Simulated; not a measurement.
## Run report: Ba, geometry relaxation

- system: Ba (Fm-3m, 1 atom in the cell)
- method: DFT r2SCAN, scalar-relativistic, plane waves, PAW, no spin polarisation

The structure was made by swapping elements on the sites of another compound; it need not be a known phase. It belongs to a series of runs on one base structure; here: Cu -> Ba on all its sites, cell and atoms relaxed.

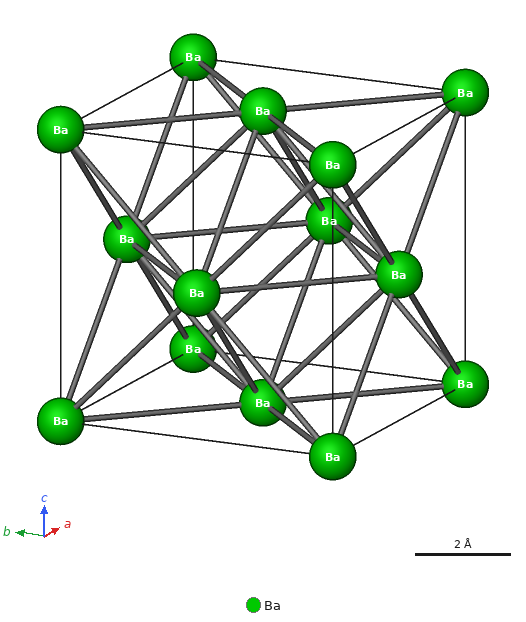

Fig. 1: The input geometry (ball-and-stick view of the cell 4 times as large as that of the calculation, set on its symmetry axes, seen at an oblique angle). An atom can appear more than once, as a periodic image. Near neighbours in the periodic cell (some may lie outside the picture): Ba has 12 Ba at 4.51 Å.

### Input
```yaml
crystal:
  lattice:
    - [0.0, 3.1917940718, 3.1917940718]
    - [3.1917940718, 0.0, 3.1917940718]
    - [3.1917940718, 3.1917940718, 0.0]
  atoms:
    - { symbol: Ba, position: [0.0, 0.0, 0.0] }
basis:
  ecutwfc: 500
kpoints:
  mp_grid: { grid: [12, 12, 12] }
hamiltonian:
  xc: r2scan
scf:
  occupations: { method: gaussian, width: 0.1 }
output:
  forces: true
  stress: true
  eigenvalues: true
  write_density: true
  write_potential: true
  elf: true
  volumetric_format: npy
relax:
  adjacent_minimum: "off"
  f_tol: 0.01
  max_steps: 60
  cell: { stress_tol: 0.1 }
```

Run on 1 thread of Arm Neoverse V2, 24 GiB of memory available, shared host.

Command:
```bash
dft run input.yaml --threads 1 --pin off --max-ram 2560MiB --backend cpu --events-out ev --progress --plain --runs-dir out
```

### Output
```
Engine: dft, aarch64-unknown-linux-gnu
Pseudopotentials: kind: paw
Pseudopotential: Ba, paw, valence charge 10, recommended cutoff 500 eV (meta_gga), Ba.paw
Functional definition: r2SCAN
  parameter k0 = 0.174
  parameter k1 = 0.065
  parameter a1 = 4.9479
  exchange = r2scan_x(k0 = k0, k1 = k1, a1 = a1)
  correlation = r2scan_c
Crystal: 1 atoms, lattice volume = 65.033 Å³
Basis set: ecut = 500 eV, 1639 PW (Γ), exchange–correlation on 144×144×144 points (64 copies of the dense FFT grid, shifted against one another)
Bands: 9, of which v1, the nominal top of the filled ones, is band 5 counted from 1 (4 counted from 0)
Symmetry: 48 space group operations
Space group: Fm-3m (ITA 225), of the structure as read, at distance tolerance 4.0e-5 Å
k-points: 72 of 1728
Non-local potential: Ba, projectors of the file, l = 0: 3, l = 1: 2, l = 2: 2, l = 3: 2
PAW form: soft (Blöchl's): semilocal exchange-correlation on the pseudo side does not see the compensation charge
PAW frozen core: Ba, regenerated for the run's functional (the file was generated under x = pbe(κ = 0.804, μ = 0.2195149727645171), c = pbe(β = 0.06672455060314922))
PAW one-centre angular grid: Ba, 302 points (default); XC on 160 Gauss nodes
Initial density: superposition of atomic densities (neutral atoms: chi_scale 0, normalization atom), corrected by the library's trained network
Initial wavefunctions: pseudopotential atomic-orbital guess
Functional: x = r2scan, c = r2scan; τ floored in thin density (d = 2e-4 eV/Å³)
SCF iter   1: F=—  HF=-5964.380939 eV  |F-HF|=—  |Δ(HF+E_count)|=         —  Δρ=3.12e-3  dr2=1.34e-2  dr2_τ=1.02e-3  ethr=1.77e-3  ⟨swp⟩=7.2  Hψ=6199  notcnv=0
preconditioner: auto → Kerker (q_TF=auto, 1.997 Å⁻¹)  [metal: Δε(μ)=0.062 eV  Ē_g=2.985 eV  σ=0.100 eV  W_gap=0.33  n_scr=14 (ndim 8)  ℏωp=6.5 eV  f_vac=0.000  D(μ)=1.43/eV (n_scr^D=14)]
SCF iter   2: F=—  HF=-5964.428252 eV  |F-HF|=—  |Δ(HF+E_count)|=   4.73e-2  Δρ=2.30e-3  dr2=8.18e-3  dr2_τ=1.44e-4  ethr=1.34e-4  ⟨swp⟩=2.0  Hψ=1768  notcnv=0
SCF iter   3: F=—  HF=-5964.427502 eV  |F-HF|=—  |Δ(HF+E_count)|=   7.49e-4  Δρ=5.94e-4  dr2=6.07e-4  dr2_τ=1.66e-5  ethr=8.18e-5  ⟨swp⟩=3.0  Hψ=1223  notcnv=0
SCF iter   4: F=—  HF=-5964.427678 eV  |F-HF|=—  |Δ(HF+E_count)|=   1.75e-4  Δρ=2.16e-4  dr2=7.74e-5  dr2_τ=3.86e-7  ethr=6.07e-6  ⟨swp⟩=2.7  Hψ=1008  notcnv=0
SCF iter   5: F=—  HF=-5964.427661 eV  |F-HF|=—  |Δ(HF+E_count)|=   1.69e-5  Δρ=2.41e-5  dr2=6.46e-7  dr2_τ=7.88e-8  ethr=7.74e-7  ⟨swp⟩=2.8  Hψ=950  notcnv=0
SCF iter   6: F=—  HF=-5964.427662 eV  |F-HF|=—  |Δ(HF+E_count)|=   1.34e-6  Δρ=1.43e-5  dr2=3.31e-7  dr2_τ=9.70e-10  ethr=1.00e-9  ⟨swp⟩=11.1  Hψ=5837  notcnv=0
SCF iter   7: F=-5964.427662 eV  HF=-5964.427662 eV  |F-HF|=3.49e-9  |Δ(HF+E_count)|=   1.22e-9  Δρ=1.87e-6  dr2=3.62e-9  dr2_τ=9.84e-11  ethr=1.00e-9  ⟨swp⟩=6.0  Hψ=3613  notcnv=0
SCF 1 converged in 7 iterations: F = -5964.427662 eV  dr2 = 3.62e-9
  greatest PAW one-centre occupation: 0.952 electrons in one spin orbital (limit 2), on the Ba atom at site 0 (counted from 0), in its partial waves of l = 0
relax step   1: F+E_penalty+E_count = -5964.42766227 eV  Δ(F+E_penalty+E_count) = +0.000e0 eV  max|allowed force component| = 0.000e0 eV/Å  Δτ_max = 0.0000 Å  P = +0.228 GPa  Ω = 65.033 Å³  (7 SCF iters, dr2 threshold 1.00e-7 eV, accepted)
Crystal: 1 atoms, lattice volume = 65.471 Å³
Basis set: ecut = 500 eV, 1687 PW (Γ), exchange–correlation on 144×144×144 points (64 copies of the dense FFT grid, shifted against one another)
Initial density: handed on by an earlier stage of this run
Initial wavefunctions: those handed on with the density
iter 1 solved again at ethr=1.19e-7 eV; its pass at ethr=3.10e-3 eV (dr2=1.19e-5 eV) is discarded
SCF iter   1: F=—  HF=-5964.427648 eV  |F-HF|=—  |Δ(HF+E_count)|=         —  Δρ=1.43e-4  dr2=1.26e-5  dr2_τ=4.07e-5  ethr=1.19e-7  ⟨swp⟩=3.2  Hψ=6986  notcnv=0
preconditioner: auto → Kerker (q_TF=auto, 1.995 Å⁻¹)  [metal: Δε(μ)=0.046 eV  Ē_g=2.903 eV  σ=0.100 eV  W_gap=0.25  n_scr=14 (ndim 8)  ℏωp=6.5 eV  f_vac=0.000  D(μ)=1.44/eV (n_scr^D=14)]
SCF iter   2: F=—  HF=-5964.428202 eV  |F-HF|=—  |Δ(HF+E_count)|=   5.55e-4  Δρ=4.87e-5  dr2=1.94e-6  dr2_τ=1.47e-7  ethr=1.19e-7  ⟨swp⟩=2.1  Hψ=1033  notcnv=0
SCF iter   3: F=—  HF=-5964.428203 eV  |F-HF|=—  |Δ(HF+E_count)|=   8.41e-7  Δρ=2.98e-5  dr2=7.66e-7  dr2_τ=1.46e-8  ethr=1.94e-8  ⟨swp⟩=2.3  Hψ=803  notcnv=0
SCF iter   4: F=—  HF=-5964.428204 eV  |F-HF|=—  |Δ(HF+E_count)|=   7.86e-7  Δρ=9.52e-6  dr2=1.39e-7  dr2_τ=5.17e-10  ethr=7.66e-9  ⟨swp⟩=2.2  Hψ=944  notcnv=0
SCF iter   5: F=-5964.428204 eV  HF=-5964.428204 eV  |F-HF|=4.67e-9  |Δ(HF+E_count)|=   2.18e-8  Δρ=6.76e-6  dr2=6.13e-8  dr2_τ=4.37e-10  ethr=1.00e-9  ⟨swp⟩=9.2  Hψ=4757  notcnv=0
SCF 2 converged in 5 iterations: F = -5964.428204 eV  dr2 = 6.13e-8
relax step   2: F+E_penalty+E_count = -5964.42820371 eV  Δ(F+E_penalty+E_count) = -5.414e-4 eV  max|allowed force component| = 0.000e0 eV/Å  Δτ_max = 0.0000 Å  P = +0.172 GPa  Ω = 65.471 Å³  energy of the carried Pulay correction = -5.295e-6 eV  (5 SCF iters, dr2 threshold 1.00e-7 eV, accepted)
Crystal: 1 atoms, lattice volume = 66.847 Å³
iter 1 solved again at ethr=1.12e-6 eV; its pass at ethr=3.10e-3 eV (dr2=1.12e-4 eV) is discarded
SCF iter   1: F=—  HF=-5964.423582 eV  |F-HF|=—  |Δ(HF+E_count)|=         —  Δρ=4.37e-4  dr2=1.17e-4  dr2_τ=3.94e-4  ethr=1.12e-6  ⟨swp⟩=2.4  Hψ=7115  notcnv=0
preconditioner: auto → Kerker (q_TF=auto, 1.988 Å⁻¹)  [metal: Δε(μ)=0.035 eV  Ē_g=2.871 eV  σ=0.100 eV  W_gap=0.20  n_scr=14 (ndim 8)  ℏωp=6.4 eV  f_vac=0.000  D(μ)=1.50/eV (n_scr^D=14)]
SCF iter   2: F=—  HF=-5964.428926 eV  |F-HF|=—  |Δ(HF+E_count)|=   5.34e-3  Δρ=1.52e-4  dr2=2.08e-5  dr2_τ=1.35e-6  ethr=1.12e-6  ⟨swp⟩=2.0  Hψ=1077  notcnv=0
SCF iter   3: F=—  HF=-5964.428936 eV  |F-HF|=—  |Δ(HF+E_count)|=   1.01e-5  Δρ=9.64e-5  dr2=8.86e-6  dr2_τ=1.39e-7  ethr=2.08e-7  ⟨swp⟩=2.3  Hψ=793  notcnv=0
SCF iter   4: F=—  HF=-5964.428946 eV  |F-HF|=—  |Δ(HF+E_count)|=   9.66e-6  Δρ=3.22e-5  dr2=1.65e-6  dr2_τ=4.93e-9  ethr=8.86e-8  ⟨swp⟩=2.2  Hψ=975  notcnv=0
SCF iter   5: F=—  HF=-5964.428946 eV  |F-HF|=—  |Δ(HF+E_count)|=   1.81e-7  Δρ=2.24e-5  dr2=6.71e-7  dr2_τ=5.86e-9  ethr=1.65e-8  ⟨swp⟩=2.0  Hψ=735  notcnv=0
SCF iter   6: F=—  HF=-5964.428946 eV  |F-HF|=—  |Δ(HF+E_count)|=   1.81e-8  Δρ=1.34e-5  dr2=2.52e-7  dr2_τ=2.07e-9  ethr=6.71e-9  ⟨swp⟩=1.0  Hψ=648  notcnv=0
SCF iter   7: F=—  HF=-5964.428946 eV  |F-HF|=—  |Δ(HF+E_count)|=   1.73e-9  Δρ=8.01e-6  dr2=9.01e-8  dr2_τ=7.99e-10  ethr=2.52e-9  ⟨swp⟩=1.0  Hψ=648  notcnv=0
SCF iter   8: F=-5964.428946 eV  HF=-5964.428946 eV  |F-HF|=3.62e-10  |Δ(HF+E_count)|=   1.55e-9  Δρ=1.47e-6  dr2=3.06e-9  dr2_τ=3.04e-11  ethr=7.41e-10  ⟨swp⟩=8.6  Hψ=3978  notcnv=0
SCF 3 converged in 8 iterations: F = -5964.428946 eV  dr2 = 3.06e-9
relax step   3: F+E_penalty+E_count = -5964.42894603 eV  Δ(F+E_penalty+E_count) = -7.423e-4 eV  max|allowed force component| = 0.000e0 eV/Å  Δτ_max = 0.0000 Å  P = +0.007 GPa  Ω = 66.847 Å³  energy of the carried Pulay correction = -2.172e-5 eV  (8 SCF iters, dr2 threshold 7.41e-8 eV, accepted)
Initial wavefunctions: pseudopotential atomic-orbital guess (no wavefunctions were taken with the density)
iter 1 solved again at ethr=3.89e-8 eV; its pass at ethr=3.10e-3 eV (dr2=3.89e-6 eV) is discarded
SCF iter   1: F=—  HF=-5964.428968 eV  |F-HF|=—  |Δ(HF+E_count)|=         —  Δρ=4.32e-6  dr2=4.04e-9  dr2_τ=2.94e-9  ethr=3.89e-8  ⟨swp⟩=3.5  Hψ=8534  notcnv=0
preconditioner: auto → Kerker (q_TF=auto, 1.988 Å⁻¹)  [metal: Δε(μ)=0.046 eV  Ē_g=2.880 eV  σ=0.100 eV  W_gap=0.25  n_scr=14 (ndim 8)  ℏωp=6.4 eV  f_vac=0.000  D(μ)=1.53/eV (n_scr^D=14)]
SCF iter   2: F=—  HF=-5964.428968 eV  |F-HF|=—  |Δ(HF+E_count)|=   9.17e-8  Δρ=2.35e-6  dr2=1.37e-9  dr2_τ=8.21e-10  ethr=4.04e-11  ⟨swp⟩=2.1  Hψ=1027  notcnv=0
SCF iter   3: F=—  HF=-5964.428968 eV  |F-HF|=—  |Δ(HF+E_count)|=   7.28e-9  Δρ=4.01e-7  dr2=2.44e-10  dr2_τ=1.64e-11  ethr=1.37e-11  ⟨swp⟩=2.0  Hψ=1016  notcnv=0
SCF iter   4: F=—  HF=-5964.428968 eV  |F-HF|=—  |Δ(HF+E_count)|=  1.00e-11  Δρ=3.43e-7  dr2=1.45e-10  dr2_τ=1.19e-11  ethr=2.44e-12  ⟨swp⟩=1.0  Hψ=648  notcnv=0
SCF iter   5: F=-5964.428968 eV  HF=-5964.428968 eV  |F-HF|=1.82e-12  |Δ(HF+E_count)|=  6.18e-11  Δρ=5.59e-8  dr2=3.10e-12  dr2_τ=1.43e-13  ethr=1.00e-12  ⟨swp⟩=4.5  Hψ=3416  notcnv=0
SCF 4 converged in 5 iterations: F = -5964.428968 eV  dr2 = 3.10e-12
relax step   4: F+E_penalty+E_count = -5964.42896796 eV  Δ(F+E_penalty+E_count) = -2.193e-5 eV  max|allowed force component| = 0.000e0 eV/Å  Δτ_max = 0.0000 Å  P = +0.007 GPa  Ω = 66.847 Å³  stress off target by 6.84e-3 GPa  SCF on the basis re-selected at this cell (its energy is not comparable with the rows above)  (5 SCF iters)
```

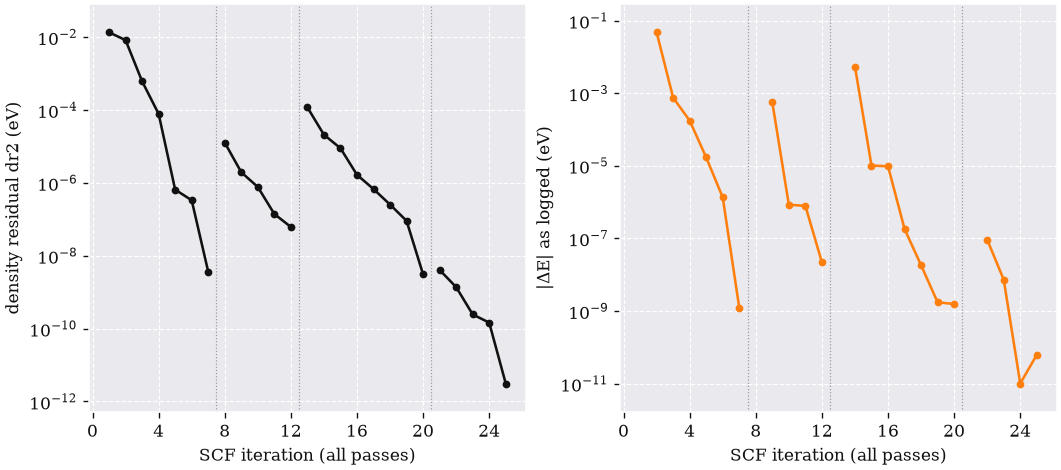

Fig. 2: Convergence of the self-consistent field: density residual dr2 and size of the energy change against the SCF iteration. The dotted lines part the SCF passes of the relaxation: geometry steps, rejected trials and re-solves on a re-selected basis. The passes take 7, 5, 8 and 5 iterations.

```
basis re-selected at this cell: Δ(F+E_penalty+E_count) = -2.193e-5 eV, ΔP = +0.000 GPa vs the last step (what re-selecting the basis moved, of the pressure what is left beyond the Pulay correction that the steps carried, after the strain that the cell walked since its last selection, with what the two solves' SCF thresholds leave and, on support functions, any second-order correction that the steps lacked; it is no measure of the basis error at this ecutwfc). This SCF's stress stands 6.84e-3 GPa from its target on what of the cell is left free (relax.cell.stress_tol is 1.00e-1 GPa) and its largest allowed force component is 0.00e0 eV/Å (relax.f_tol is 1.00e-2 eV/Å): within both
SCF converged after 5 iterations
Free energy (F): -5964.428968 eV
Harris-Foulkes:  -5964.428968 eV  (|F-HF|=1.82e-12)
Internal energy: -5964.421333 eV  (E = F + TS)
E sigma→0 (E₀):  -5964.425150 eV
Entropy (-TS):   -0.007635 eV (-7.635 meV/atom)
Fermi energy:    5.581548 eV
--- Per-component energies (eV) ---
  E_band       = -95.120561
  E_kinetic    = 165.951856
  E_local      = -390.594094  (includes V_loc(G=0)·N_el)
  E_nonlocal   = 55.785207
  E_hartree    = 123.148935
  E_xc         = -154.818976
  E_vxc        = -144.462813  (∫ρ·V_xc dr)
  E_paw        = -5251.574782  (= ΣΔE_a)
  E_vpaw       = -35.293778  (= ΣTr[D̂ρ^β])
  E_aug_tail   = -0.000001  (compensation charges beyond the density's cutoff)
  E_vtau       = 7.195204  (kinetic-family band-sum trace: ∫τ·v_τ [+ j·A + Jᵃ·Aᵃ] dr)
  E_ewald      = -512.389894
  E_core_change = 0.070416  (= ΣΔE_core)
  E_smearing   = -0.007635  (= −TS)
  E_closure    = 0.000000  (closes the sum)
  Σ components = -5964.428968   (vs F -5964.428968, Δ=0.00e0)
--- Forces (eV/Å), atoms counted from 1 ---
  atom   1  Ba     0.00000000    -0.00000000     0.00000000
  max |Σ_I F_I| component: 2.82e-33 eV/Å
--- Stress (GPa, compression-positive) ---
        0.006842      -0.000000      -0.000000
       -0.000000       0.006842      -0.000000
        0.000000      -0.000000       0.006842
  P = ⅓ Tr σ = 0.0068 GPa (0.068 kbar)
--- Band table (eV; the first three rows and the last of 72) ---
  k-point 0: bands = ["-24.5134", "-9.0950", "-9.0950", "-9.0950", "2.6358", "7.4902", "7.4902", "7.4902", "9.0068"]
  k-point 1: bands = ["-24.5111", "-9.1231", "-9.0985", "-9.0985", "2.7562", "7.3061", "7.5436", "7.5436", "8.9086"]
  k-point 2: bands = ["-24.5049", "-9.1984", "-9.1078", "-9.1078", "3.0969", "6.9238", "7.6444", "7.6444", "8.7678"]
  k-point 71: bands = ["-24.4682", "-9.3509", "-9.3509", "-9.2404", "5.4147", "6.2331", "6.2331", "7.7933", "10.4799"]
--- Relaxed structure (3 steps of the walk, 3 accepted, 1 SCFs on fresh bases) ---
  F+E_penalty+E_count = -5964.42896796 eV   max|allowed force component| = 0.000e0 eV/Å   (the final SCF, on the basis selected at the relaxed cell)
  cell:  # Å, volume = 66.8471 Å³
    - [-1.3247967285528536e-33, 3.221198798450567, 3.221198798450567]
    - [3.221198798450567, -1.515873179786438e-33, 3.221198798450567]
    - [3.221198798450567, 3.221198798450567, 1.3757504488818093e-33]
  atoms:
    - { symbol: Ba, position: [0.0, 0.0, 0.0] }
```

### Trajectory as extended XYZ (Å, eV, eV/Å), 4 frames, from step=1 to step=4
```
1
Lattice="0.0000 3.1918 3.1918 3.1918 0.0000 3.1918 3.1918 3.1918 0.0000" Properties=species:S:1:pos:R:3:forces:R:3 step=1 energy=-5964.42766 pressure_GPa=0.23
Ba    0.0000    0.0000    0.0000    0.0000   0.0000   0.0000
1
Lattice="0.0000 3.1989 3.1989 3.1989 0.0000 3.1989 3.1989 3.1989 0.0000" Properties=species:S:1:pos:R:3:forces:R:3 step=2 energy=-5964.42820 pressure_GPa=0.17
Ba    0.0000    0.0000    0.0000    0.0000   0.0000   0.0000
1
Lattice="0.0000 3.2212 3.2212 3.2212 0.0000 3.2212 3.2212 3.2212 0.0000" Properties=species:S:1:pos:R:3:forces:R:3 step=3 energy=-5964.42895 pressure_GPa=0.01
Ba    0.0000    0.0000    0.0000    0.0000   0.0000   0.0000
1
Lattice="0.0000 3.2212 3.2212 3.2212 0.0000 3.2212 3.2212 3.2212 0.0000" Properties=species:S:1:pos:R:3:forces:R:3 step=4 energy=-5964.42897 pressure_GPa=0.01
Ba    0.0000    0.0000    0.0000    0.0000   0.0000   0.0000
```

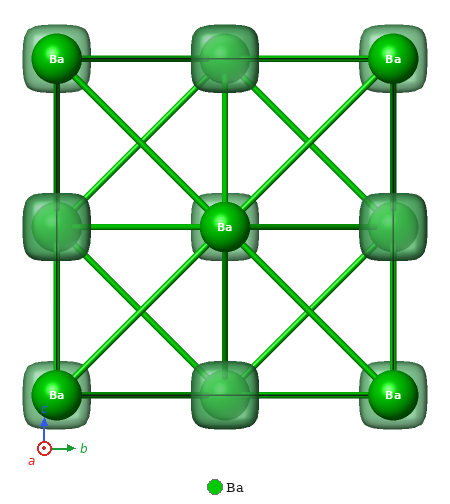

Fig. 3: Isosurface of the electron localisation function at 0.65 (green), seen along the a axis. Core shells and regions of very low density are left out. Sticks mark near contacts. The outline is the cell set on symmetry axes. Profiles from the grid: Ba–Ba (4.56 Å): the ELF is about 0.15 at the midpoint (no shared electron pair). Core electrons are frozen (PAW), so the fields are smoothed inside the atomic spheres.

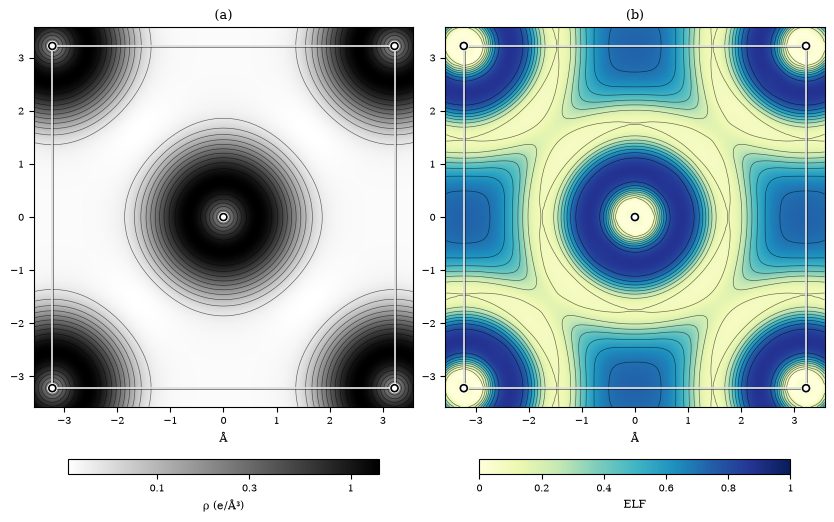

Fig. 4: (a) valence electron density; (b) electron localisation function on the (010) plane of the conventional cell. Circles mark the nuclei in the plane (Ba). The section cuts through Ba sites. Ba–Ba (4.56 Å): the density is about 0.03 e/Å³ at the midpoint; the ELF is about 0.15 at the midpoint; no shared electron pair. Away from the nuclei the density in this plane falls to 0.03 e/Å³ at its lowest.  The strong features right at Ba lie inside the PAW spheres (semicore, d or f shells) and say nothing about bonding.

### Key numbers

```tsv
quantity	value
outcome	converged
space group (tolerance 0.01 Å)	Fm-3m (225)
electrons treated	10
free energy	−5964.4290 eV
Fermi energy	5.582 eV
gap on the k-point mesh	none (metallic)
pressure	0.01 GPa
final volume	66.85 Å³
largest force (length of the vector) at the end	under 0.001 eV/Å
final cell	a = 4.555 Å, b = 4.555 Å, c = 4.555 Å, α = 60.00°, β = 60.00°, γ = 60.00°
wall time	30 s
peak memory	0.58 GiB
```
